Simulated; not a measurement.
# AlSiH3 (singlet): PBE, r2SCAN, B97M-V, PBE0, B3LYP, wB97M-V, B2PLYP, RPA-PBE over vertical spin and charge gaps, cc-pVTZ

Aim: run AlSiH3 (singlet) with these functionals over vertical spin and charge gaps, and hold them against the top wave-function level at the same points.

Computed with an electronic-structure code, Gaussian basis. Level: cc-pVTZ, all electrons in the functionals, frozen cores in the correlation of double hybrids and RPA.

To be run: PBE, r2SCAN, B97M-V, PBE0, B3LYP, wB97M-V, B2PLYP, RPA-PBE, at charge 0, singlet; charge 0, triplet; charge 1, doublet (not every functional at every point).

3 further runs of the same task are left out: 1 for a known fault of the program, 2 set aside as unsound or not needed.

### Step 1. The system

The geometry is a PBE0/def2-TZVP stationary point (not a proven minimum).

5 atoms, charge 0, spin multiplicity 1.

Atoms are counted from 1 here; the program's logs count them from 0.

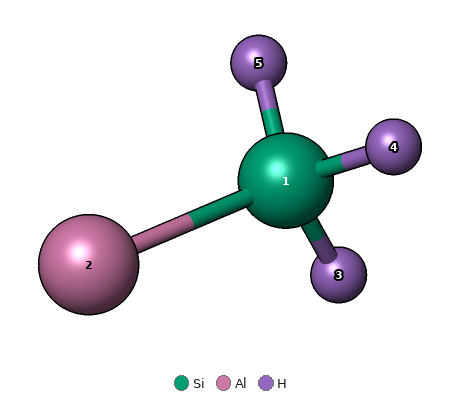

The geometry (silicon teal, aluminium pink, hydrogen purple); atoms are numbered from 1 in the order of the file.

As a file:

```xyz
5

Si   -1.1719    0.0063    0.0220
Al    1.4166   -0.0076   -0.0266
H    -1.7486    1.3889    0.0076
H    -1.7365   -0.6584    1.2401
H    -1.7815   -0.7021   -1.1488
```

No dispersion term is added; B97M-V, wB97M-V hold VV10 nonlocal correlation. B3LYP takes the VWN-RPA correlation.

The geometry shown and the zero of energy belong to the point charge 0, singlet. The yardstick, UCCSD(T), and other wave-function levels (R restricted, U unrestricted, valence and pair active spaces) come from earlier runs.

### Step 2. PBE, charge 0, singlet

in.yaml reads:

```yaml
crystal:
  periodic: [false, false, false]
  atoms:
    - {symbol: Si, position_ang: [-1.171874, 0.006317, 0.021992]}
    - {symbol: Al, position_ang: [1.416563, -0.007636, -0.026584]}
    - {symbol: H, position_ang: [-1.748562, 1.388936, 0.007564]}
    - {symbol: H, position_ang: [-1.736469, -0.658410, 1.240098]}
    - {symbol: H, position_ang: [-1.781536, -0.702136, -1.148828]}
basis:
  gaussian: {orbitals: cc-pVTZ}
magnetization: {spin_polarized: true, initial_magnetization: 0}
hamiltonian: {xc: {name: PBE}}
output: {orbitals: {seedname: orbitals}}
```

Started as:

```console
$ dft run in.yaml --threads 1 --pin off --events-out ev --progress --plain --max-ram 2560MiB --backend cpu
```

Standard output:

```text
Functional definition: PBE
  name "PBE"
  cite "Perdew, Burke & Ernzerhof, Phys. Rev. Lett. 77, 3865 (1996) doi:10.1103/PhysRevLett.77.3865"
  parent pbe
  parameter kappa = 0.804
  parameter beta = 0.06672455060314922
  exchange = pbe_x(kappa = kappa, mu = beta*pi^2/3)
  correlation = pbe_c(beta = beta)
728 factors; their error is unknown
mean field evaluation 1: about -14512.6919 eV, gradient 1.3e1 eV
mean field evaluation 2: about -14510.9902 eV, gradient 1.9e1 eV
mean field evaluation 4: about -14514.4874 eV, gradient 5.4e-1 eV
mean field evaluation 8: about -14514.4621 eV, gradient 9.3e-2 eV
mean field evaluation 16: about -14514.4622 eV, gradient 3.8e-5 eV
mean field -14514.46215379 eV, -533.3966458961 hartree, gradient 1.2e-5 eV, S^2 0.000000; 1 other end points of the search recorded, 0 dependent functions left out
reference -14514.46218912 eV, -533.3966471945 hartree; 15, 15 occupied and 95, 95 virtual orbitals, 728 factors
Total energy: -14514.46218912 eV, -533.3966471945 hartree
```

It took 2.8 s on 1 thread of AMD EPYC 7R13, shared host.

From the report: ⟨S²⟩ of the determinant 0.000 (pure singlet: 0.00).

### Step 3. PBE, charge 0, triplet

Edit in.yaml of step 2 so:

```diff
@@ -10,3 +10,3 @@
   gaussian: {orbitals: cc-pVTZ}
-magnetization: {spin_polarized: true, initial_magnetization: 0}
+magnetization: {spin_polarized: true, initial_magnetization: 2}
 hamiltonian: {xc: {name: PBE}}
```

Started as:

```console
$ dft run in.yaml --threads 2 --pin off --events-out ev --progress --plain --max-ram 15360MiB --backend cuda --devices 0, --max-vram 18GiB
```

Standard output:

```text
Functional definition: PBE
  name "PBE"
  cite "Perdew, Burke & Ernzerhof, Phys. Rev. Lett. 77, 3865 (1996) doi:10.1103/PhysRevLett.77.3865"
  parent pbe
  parameter kappa = 0.804
  parameter beta = 0.06672455060314922
  exchange = pbe_x(kappa = kappa, mu = beta*pi^2/3)
  correlation = pbe_c(beta = beta)
728 factors; their error is unknown
mean field evaluation 1: about -14510.6023 eV, gradient 1.5e1 eV
mean field evaluation 2: about -14505.5925 eV, gradient 2.5e1 eV
mean field evaluation 4: about -14513.1499 eV, gradient 6.6e-1 eV
mean field evaluation 8: about -14513.1262 eV, gradient 1.1e-1 eV
mean field evaluation 16: about -14513.1263 eV, gradient 5.4e-5 eV
mean field evaluation 32: about -14513.1262 eV, gradient 2.0e-6 eV
mean field evaluation 64: about -14513.1226 eV, gradient 5.1e-1 eV
mean field -14513.12631202 eV, -533.3475546165 hartree, gradient 1.5e-6 eV, S^2 2.003480; 5 other end points of the search recorded, 0 dependent functions left out
reference -14513.12635227 eV, -533.3475560955 hartree; 16, 14 occupied and 94, 96 virtual orbitals, 728 factors
Total energy: -14513.12635227 eV, -533.3475560955 hartree
```

It took 3.8 s on 1 × H100 (card shared with other runs) with 2 threads of AMD EPYC 7R13, shared host; peak host memory 0.78 GiB.

From the report: ⟨S²⟩ of the determinant 2.003 (pure triplet: 2.00).

From charge 0, singlet: +128.9 kJ/mol.

### Step 4. PBE, charge 1, doublet

Edit in.yaml of step 3 so:

```diff
@@ -10,3 +10,4 @@
   gaussian: {orbitals: cc-pVTZ}
-magnetization: {spin_polarized: true, initial_magnetization: 2}
+total_charge: 1
+magnetization: {spin_polarized: true, initial_magnetization: 1}
 hamiltonian: {xc: {name: PBE}}
```

Same command.

Standard output:

```text
Functional definition: PBE
  name "PBE"
  cite "Perdew, Burke & Ernzerhof, Phys. Rev. Lett. 77, 3865 (1996) doi:10.1103/PhysRevLett.77.3865"
  parent pbe
  parameter kappa = 0.804
  parameter beta = 0.06672455060314922
  exchange = pbe_x(kappa = kappa, mu = beta*pi^2/3)
  correlation = pbe_c(beta = beta)
728 factors; their error is unknown
mean field evaluation 1: about -14500.8488 eV, gradient 2.3e1 eV
mean field evaluation 2: about -14393.7084 eV, gradient 8.7e1 eV
mean field evaluation 4: about -14506.6195 eV, gradient 5.9e0 eV
mean field evaluation 8: about -14506.9338 eV, gradient 1.2e-1 eV
mean field evaluation 16: about -14506.9338 eV, gradient 3.5e-5 eV
mean field -14506.93383160 eV, -533.1199851582 hartree, gradient 3.5e-5 eV, S^2 0.755373; 0 other end points of the search recorded, 0 dependent functions left out
reference -14506.93387365 eV, -533.1199867036 hartree; 15, 14 occupied and 95, 96 virtual orbitals, 728 factors
Total energy: -14506.93387365 eV, -533.1199867036 hartree
```

Run time: 1.5 s. Hardware: 1 × H100 (card shared with other runs) with 2 threads of AMD EPYC 7R13, shared host; peak host memory 0.77 GiB.

From the report: ⟨S²⟩ of the determinant 0.755 (pure doublet: 0.75).

From charge 0, singlet: +726.4 kJ/mol.

### Step 5. r2SCAN, charge 0, singlet

Edit in.yaml of step 4 so:

```diff
@@ -10,5 +10,3 @@
   gaussian: {orbitals: cc-pVTZ}
-total_charge: 1
-magnetization: {spin_polarized: true, initial_magnetization: 1}
-hamiltonian: {xc: {name: PBE}}
-output: {orbitals: {seedname: orbitals}}
+magnetization: {spin_polarized: true, initial_magnetization: 0}
+hamiltonian: {xc: {name: r2SCAN}}
```

Started as:

```console
$ dft run in.yaml --threads 1 --pin off --events-out ev --progress --plain --max-ram 2560MiB --backend cpu
```

Standard output:

```text
Functional definition: r2SCAN
  name "r2SCAN"
  cite "Furness, Kaplan, Ning, Perdew & Sun, J. Phys. Chem. Lett. 11, 8208 (2020) doi:10.1021/acs.jpclett.0c02405"
  cite "Furness, Kaplan, Ning, Perdew & Sun, J. Phys. Chem. Lett. 11, 9248 (2020) doi:10.1021/acs.jpclett.0c03077"
  parent r2scan
  parameter k0 = 0.174
  parameter k1 = 0.065
  parameter a1 = 4.9479
  exchange = r2scan_x(k0 = k0, k1 = k1, a1 = a1)
  correlation = r2scan_c
728 factors; their error is unknown
mean field evaluation 1: about -14519.4125 eV, gradient 1.2e1 eV
mean field evaluation 2: about -14519.0020 eV, gradient 1.4e1 eV
mean field evaluation 4: about -14520.7732 eV, gradient 2.6e-1 eV
mean field evaluation 8: about -14520.7443 eV, gradient 1.4e-2 eV
mean field evaluation 16: about -14520.7443 eV, gradient 3.2e-5 eV
mean field -14520.74433421 eV, -533.6275117683 hartree, gradient 9.1e-6 eV, S^2 0.000000; 2 other end points of the search recorded, 0 dependent functions left out
reference -14520.74434876 eV, -533.6275123028 hartree; 15, 15 occupied and 95, 95 virtual orbitals, 728 factors
Total energy: -14520.74434876 eV, -533.6275123028 hartree
```

It took 12 s on 1 thread of AMD EPYC 7R13, shared host; peak memory 0.25 GiB.

From the report: ⟨S²⟩ of the determinant 0.000 (pure singlet: 0.00).

### Step 6. r2SCAN, charge 0, triplet

Edit in.yaml of step 5 so:

```diff
@@ -10,3 +10,3 @@
   gaussian: {orbitals: cc-pVTZ}
-magnetization: {spin_polarized: true, initial_magnetization: 0}
+magnetization: {spin_polarized: true, initial_magnetization: 2}
 hamiltonian: {xc: {name: r2SCAN}}
```

Started as:

```console
$ dft run in.yaml --threads 2 --pin off --events-out ev --progress --plain --max-ram 15360MiB --backend cuda --devices 0, --max-vram 18GiB
```

Standard output, shortened:

```text
Functional definition: r2SCAN
  name "r2SCAN"
  cite "Furness, Kaplan, Ning, Perdew & Sun, J. Phys. Chem. Lett. 11, 8208 (2020) doi:10.1021/acs.jpclett.0c02405"
  cite "Furness, Kaplan, Ning, Perdew & Sun, J. Phys. Chem. Lett. 11, 9248 (2020) doi:10.1021/acs.jpclett.0c03077"
  parent r2scan
[...]
728 factors; their error is unknown
[...]
mean field -14519.60561565 eV, -533.5856646330 hartree, gradient 2.9e-6 eV, S^2 2.008456; 7 other end points of the search recorded, 0 dependent functions left out
reference -14519.60563102 eV, -533.5856651978 hartree; 16, 14 occupied and 94, 96 virtual orbitals, 728 factors
Total energy: -14519.60563102 eV, -533.5856651978 hartree
```

Run time: 9 s. Hardware: 1 × H100 (card shared with other runs) with 2 threads of AMD EPYC 7R13, shared host; peak host memory 0.81 GiB.

From the report: ⟨S²⟩ of the determinant 2.008 (pure triplet: 2.00).

From charge 0, singlet: +109.9 kJ/mol.

### Step 7. r2SCAN, charge 1, doublet

Edit in.yaml of step 6 so:

```diff
@@ -10,3 +10,5 @@
   gaussian: {orbitals: cc-pVTZ}
-magnetization: {spin_polarized: true, initial_magnetization: 2}
+total_charge: 1
+magnetization: {spin_polarized: true, initial_magnetization: 1}
 hamiltonian: {xc: {name: r2SCAN}}
+output: {forces: true}
```

Launched as before.

Standard output, shortened:

```text
Functional definition: r2SCAN
  name "r2SCAN"
  cite "Furness, Kaplan, Ning, Perdew & Sun, J. Phys. Chem. Lett. 11, 8208 (2020) doi:10.1021/acs.jpclett.0c02405"
  cite "Furness, Kaplan, Ning, Perdew & Sun, J. Phys. Chem. Lett. 11, 9248 (2020) doi:10.1021/acs.jpclett.0c03077"
  parent r2scan
[...]
728 factors; their error is unknown
[...]
mean field -14513.28120085 eV, -533.3532466759 hartree, gradient 6.2e-5 eV, S^2 0.764078; 0 other end points of the search recorded, 0 dependent functions left out
[...]
reference -14513.28121695 eV, -533.3532472674 hartree; 15, 14 occupied and 95, 96 virtual orbitals, 728 factors
Total energy: -14513.28121695 eV, -533.3532472674 hartree
Atom 0 at    -1.171874     0.006317     0.021992 Å, force    -1.699470     0.009020     0.031895 eV/Å
Atom 1 at     1.416563    -0.007636    -0.026584 Å, force    -0.121795     0.000709     0.002285 eV/Å
Atom 2 at    -1.748562     1.388936     0.007564 Å, force     0.607398     0.050129    -0.012376 eV/Å
Atom 3 at    -1.736469    -0.658410     1.240098 Å, force     0.607805    -0.029083     0.035312 eV/Å
Atom 4 at    -1.781536    -0.702136    -1.148828 Å, force     0.606062    -0.030775    -0.057116 eV/Å
Dipole moment:     0.910796    -0.004906    -0.017092 e Å
```

Wall time 1.6 s (1 × H100 (card shared with other runs) with 2 threads of AMD EPYC 7R13, shared host); peak host memory 0.8 GiB.

From the report: ⟨S²⟩ of the determinant 0.764 (pure doublet: 0.75).

From charge 0, singlet: +720.1 kJ/mol.

### Step 8. B97M-V, charge 0, singlet

Edit in.yaml of step 7 so:

```diff
@@ -10,5 +10,3 @@
   gaussian: {orbitals: cc-pVTZ}
-total_charge: 1
-magnetization: {spin_polarized: true, initial_magnetization: 1}
-hamiltonian: {xc: {name: r2SCAN}}
-output: {forces: true}
+magnetization: {spin_polarized: true, initial_magnetization: 0}
+hamiltonian: {xc: {name: B97M-V}}
```

Started as:

```console
$ dft run in.yaml --threads 1 --pin off --events-out ev --progress --plain --max-ram 2560MiB --backend cpu
```

Standard output, shortened:

```text
Functional definition: B97M-V
  name "B97M-V"
  cite "Mardirossian & Head-Gordon, J. Chem. Phys. 142, 074111 (2015) doi:10.1063/1.4907719"
  cite "Becke, J. Chem. Phys. 107, 8554 (1997) doi:10.1063/1.475007"
  cite "Vydrov & Van Voorhis, J. Chem. Phys. 133, 244103 (2010) doi:10.1063/1.3521275"
  # Of w^i u^j: cxij and so on, Table III.
[...]
  gx(w, u) = cx00 + cx01*u + cx02*u^2 + (cx10 + cx11*u)*w
  gss(w, u) = css00 + css02*u^2 + css10*w + (css32*w^3 + css42*w^4)*u^2
  gos(w, u) = cos00 + cos01*u + cos03*u^3 + cos10*w + cos32*w^3*u^2
[...]
      + integral(e_c_pw_mod_opposite_spin*gos(b97_w_opposite, b97_u_opposite)) + vv10(b, c)
728 factors; their error is unknown
[...]
mean field -14518.91629819 eV, -533.5603326834 hartree, gradient 3.8e-6 eV, S^2 0.000000; 1 other end points of the search recorded, 0 dependent functions left out
reference -14518.91635179 eV, -533.5603346533 hartree; 15, 15 occupied and 95, 95 virtual orbitals, 728 factors
Total energy: -14518.91635179 eV, -533.5603346533 hartree
```

Wall time 14 s (1 thread of AMD EPYC 7R13, shared host); peak memory 0.26 GiB.

From the report: ⟨S²⟩ of the determinant 0.000 (pure singlet: 0.00).

### Step 9. B97M-V, charge 1, doublet

Edit in.yaml of step 8 so:

```diff
@@ -10,3 +10,4 @@
   gaussian: {orbitals: cc-pVTZ}
-magnetization: {spin_polarized: true, initial_magnetization: 0}
+total_charge: 1
+magnetization: {spin_polarized: true, initial_magnetization: 1}
 hamiltonian: {xc: {name: B97M-V}}
```

Started as:

```console
$ dft run in.yaml --threads 2 --pin off --events-out ev --progress --plain --max-ram 15360MiB --backend cuda --devices 0, --max-vram 18GiB
```

Standard output, shortened:

```text
Functional definition: B97M-V
  name "B97M-V"
  cite "Mardirossian & Head-Gordon, J. Chem. Phys. 142, 074111 (2015) doi:10.1063/1.4907719"
  cite "Becke, J. Chem. Phys. 107, 8554 (1997) doi:10.1063/1.475007"
  cite "Vydrov & Van Voorhis, J. Chem. Phys. 133, 244103 (2010) doi:10.1063/1.3521275"
  # Of w^i u^j: cxij and so on, Table III.
[...]
  gx(w, u) = cx00 + cx01*u + cx02*u^2 + (cx10 + cx11*u)*w
  gss(w, u) = css00 + css02*u^2 + css10*w + (css32*w^3 + css42*w^4)*u^2
  gos(w, u) = cos00 + cos01*u + cos03*u^3 + cos10*w + cos32*w^3*u^2
[...]
      + integral(e_c_pw_mod_opposite_spin*gos(b97_w_opposite, b97_u_opposite)) + vv10(b, c)
728 factors; their error is unknown
[...]
mean field -14511.24861638 eV, -533.2785505744 hartree, gradient 5.5e-5 eV, S^2 0.754774; 0 other end points of the search recorded, 0 dependent functions left out
reference -14511.24867618 eV, -533.2785527721 hartree; 15, 14 occupied and 95, 96 virtual orbitals, 728 factors
Total energy: -14511.24867618 eV, -533.2785527721 hartree
```

Wall time 2 s (1 × H100 (card shared with other runs) with 2 threads of AMD EPYC 7R13, shared host); peak host memory 0.84 GiB.

From the report: ⟨S²⟩ of the determinant 0.755 (pure doublet: 0.75).

From charge 0, singlet: +739.8 kJ/mol.

### Step 10. PBE0, charge 0, singlet

Edit in.yaml of step 9 so:

```diff
@@ -10,4 +10,4 @@
   gaussian: {orbitals: cc-pVTZ}
-total_charge: 1
-magnetization: {spin_polarized: true, initial_magnetization: 1}
-hamiltonian: {xc: {name: B97M-V}}
+magnetization: {spin_polarized: true, initial_magnetization: 0}
+hamiltonian: {xc: {name: PBE0}}
+output: {orbitals: {seedname: orbitals}}
```

Started as:

```console
$ dft run in.yaml --threads 1 --pin off --events-out ev --progress --plain --max-ram 2560MiB --backend cpu
```

Standard output:

```text
Functional definition: PBE0
  name "PBE0"
  cite "Adamo & Barone, J. Chem. Phys. 110, 6158 (1999) doi:10.1063/1.478522"
  cite "Perdew, Burke & Ernzerhof, Phys. Rev. Lett. 77, 3865 (1996) doi:10.1103/PhysRevLett.77.3865"
  parent pbe
  parameter a = 0.25
  parameter kappa = 0.804
  parameter beta = 0.06672455060314922
  exchange = (1 - a)*pbe_x(kappa = kappa, mu = beta*pi^2/3) + a*exact_x
  correlation = pbe_c(beta = beta)
749 factors; their error is unknown
mean field evaluation 1: about -14514.7739 eV, gradient 1.0e1 eV
mean field evaluation 2: about -14515.1767 eV, gradient 9.0e0 eV
mean field evaluation 4: about -14515.8741 eV, gradient 1.6e-1 eV
mean field evaluation 8: about -14515.9259 eV, gradient 8.1e-3 eV
mean field evaluation 16: about -14515.9025 eV, gradient 3.5e-1 eV
mean field -14515.92593488 eV, -533.4504388588 hartree, gradient 1.9e-5 eV, S^2 0.000000; 1 other end points of the search recorded, 0 dependent functions left out
reference -14515.92596144 eV, -533.4504398350 hartree; 15, 15 occupied and 95, 95 virtual orbitals, 749 factors
Total energy: -14515.92596144 eV, -533.4504398350 hartree
```

Wall time 4.8 s (1 thread of AMD EPYC 7R13, shared host).

From the report: ⟨S²⟩ of the determinant 0.000 (pure singlet: 0.00).

### Step 11. PBE0, charge 0, triplet

Edit in.yaml of step 10 so:

```diff
@@ -10,3 +10,3 @@
   gaussian: {orbitals: cc-pVTZ}
-magnetization: {spin_polarized: true, initial_magnetization: 0}
+magnetization: {spin_polarized: true, initial_magnetization: 2}
 hamiltonian: {xc: {name: PBE0}}
```

Started as:

```console
$ dft run in.yaml --threads 2 --pin off --events-out ev --progress --plain --max-ram 15360MiB --backend cuda --devices 0, --max-vram 18GiB
```

Standard output, shortened:

```text
Functional definition: PBE0
  name "PBE0"
  cite "Adamo & Barone, J. Chem. Phys. 110, 6158 (1999) doi:10.1063/1.478522"
  cite "Perdew, Burke & Ernzerhof, Phys. Rev. Lett. 77, 3865 (1996) doi:10.1103/PhysRevLett.77.3865"
  parent pbe
[...]
749 factors; their error is unknown
[...]
mean field -14514.61659060 eV, -533.4023213441 hartree, gradient 1.6e-6 eV, S^2 2.005980; 5 other end points of the search recorded, 0 dependent functions left out
reference -14514.61662101 eV, -533.4023224617 hartree; 16, 14 occupied and 94, 96 virtual orbitals, 749 factors
Total energy: -14514.61662101 eV, -533.4023224617 hartree
```

Run time: 3.4 s. Hardware: 1 × H100 (card shared with other runs) with 2 threads of AMD EPYC 7R13, shared host; peak host memory 0.8 GiB.

From the report: ⟨S²⟩ of the determinant 2.006 (pure triplet: 2.00).

From charge 0, singlet: +126.3 kJ/mol.

The fields below are evaluated on a grid from the run's orbitals.

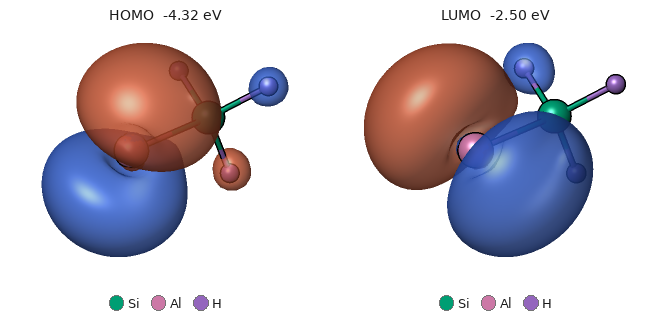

PBE0/cc-pVTZ orbitals (alpha spin) near the gap, drawn at the value that encloses 70 % of each; the two colours are the two signs.

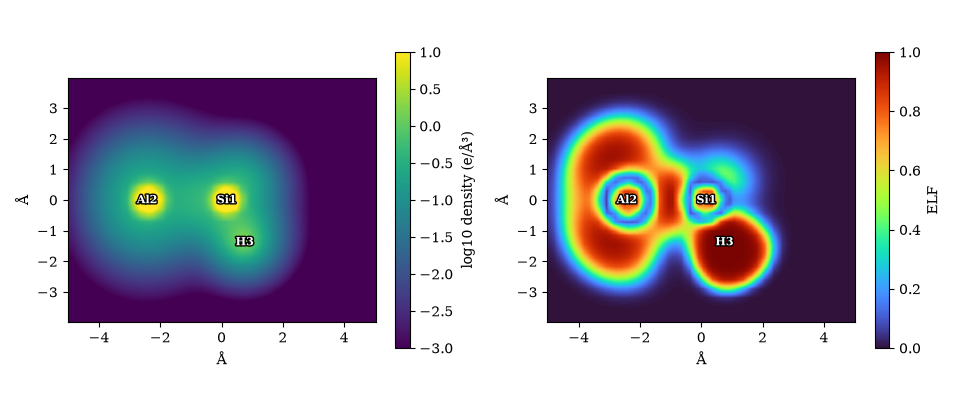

Density (left) and ELF (right) in a plane through or near 3 of the atoms.

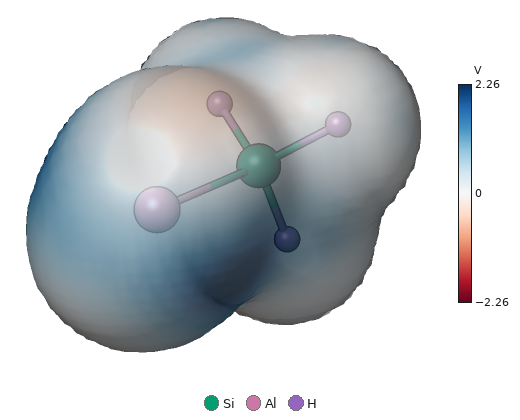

The potential that a unit positive charge feels on the 0.002 e/bohr³ surface, from -0.40 to 2.26 V.

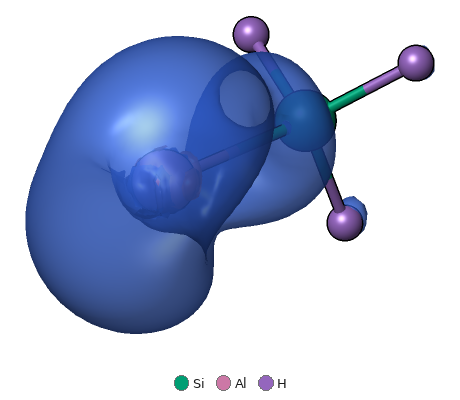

Spin density at ±0.04 e/Å³ (alpha excess blue, beta excess red).

### Step 12. PBE0, charge 1, doublet

Edit in.yaml of step 11 so:

```diff
@@ -10,4 +10,5 @@
   gaussian: {orbitals: cc-pVTZ}
-magnetization: {spin_polarized: true, initial_magnetization: 2}
+total_charge: 1
+magnetization: {spin_polarized: true, initial_magnetization: 1}
 hamiltonian: {xc: {name: PBE0}}
-output: {orbitals: {seedname: orbitals}}
+output: {forces: true, orbitals: {seedname: orbitals}}
```

Same command.

Standard output, shortened:

```text
Functional definition: PBE0
  name "PBE0"
  cite "Adamo & Barone, J. Chem. Phys. 110, 6158 (1999) doi:10.1063/1.478522"
  cite "Perdew, Burke & Ernzerhof, Phys. Rev. Lett. 77, 3865 (1996) doi:10.1103/PhysRevLett.77.3865"
  parent pbe
[...]
749 factors; their error is unknown
[...]
mean field -14508.38111491 eV, -533.1731718391 hartree, gradient 3.2e-5 eV, S^2 0.760029; 0 other end points of the search recorded, 0 dependent functions left out
[...]
reference -14508.38114664 eV, -533.1731730052 hartree; 15, 14 occupied and 95, 96 virtual orbitals, 749 factors
Total energy: -14508.38114664 eV, -533.1731730052 hartree
Atom 0 at    -1.171874     0.006317     0.021992 Å, force    -1.823519     0.009838     0.034221 eV/Å
Atom 1 at     1.416563    -0.007636    -0.026584 Å, force    -0.035821     0.000189     0.000672 eV/Å
Atom 2 at    -1.748562     1.388936     0.007564 Å, force     0.620181     0.076979    -0.013109 eV/Å
Atom 3 at    -1.736469    -0.658410     1.240098 Å, force     0.620892    -0.042230     0.058664 eV/Å
Atom 4 at    -1.781536    -0.702136    -1.148828 Å, force     0.618267    -0.044776    -0.080448 eV/Å
Dipole moment:     0.899311    -0.004847    -0.016877 e Å
```

It took 2.2 s on 1 × H100 (card shared with other runs) with 2 threads of AMD EPYC 7R13, shared host; peak host memory 0.8 GiB.

From the report: ⟨S²⟩ of the determinant 0.760 (pure doublet: 0.75).

From charge 0, singlet: +728.0 kJ/mol.

### Step 13. B3LYP, charge 0, singlet

Edit in.yaml of step 12 so:

```diff
@@ -10,5 +10,3 @@
   gaussian: {orbitals: cc-pVTZ}
-total_charge: 1
-magnetization: {spin_polarized: true, initial_magnetization: 1}
-hamiltonian: {xc: {name: PBE0}}
-output: {forces: true, orbitals: {seedname: orbitals}}
+magnetization: {spin_polarized: true, initial_magnetization: 0}
+hamiltonian: {xc: {name: B3LYP}}
```

Started as:

```console
$ dft run in.yaml --threads 1 --pin off --events-out ev --progress --plain --max-ram 2560MiB --backend cpu
```

Standard output, shortened:

```text
Functional definition: B3LYP
  name "B3LYP"
  cite "Stephens, Devlin, Chabalowski & Frisch, J. Phys. Chem. 98, 11623 (1994) doi:10.1021/j100096a001"
  cite "Becke, Phys. Rev. A 38, 3098 (1988) doi:10.1103/PhysRevA.38.3098"
  cite "Lee, Yang & Parr, Phys. Rev. B 37, 785 (1988) doi:10.1103/PhysRevB.37.785"
  cite "Vosko, Wilk & Nusair, Can. J. Phys. 58, 1200 (1980) doi:10.1139/p80-159"
[...]
749 factors; their error is unknown
[...]
mean field -14523.77960025 eV, -533.7390557378 hartree, gradient 4.7e-5 eV, S^2 0.000000; 1 other end points of the search recorded, 0 dependent functions left out
reference -14523.77982533 eV, -533.7390640093 hartree; 15, 15 occupied and 95, 95 virtual orbitals, 749 factors
Total energy: -14523.77982533 eV, -533.7390640093 hartree
```

It took 2.9 s on 1 thread of AMD EPYC 7R13, shared host.

From the report: ⟨S²⟩ of the determinant 0.000 (pure singlet: 0.00).

(Part 1 of 2 ends here.)
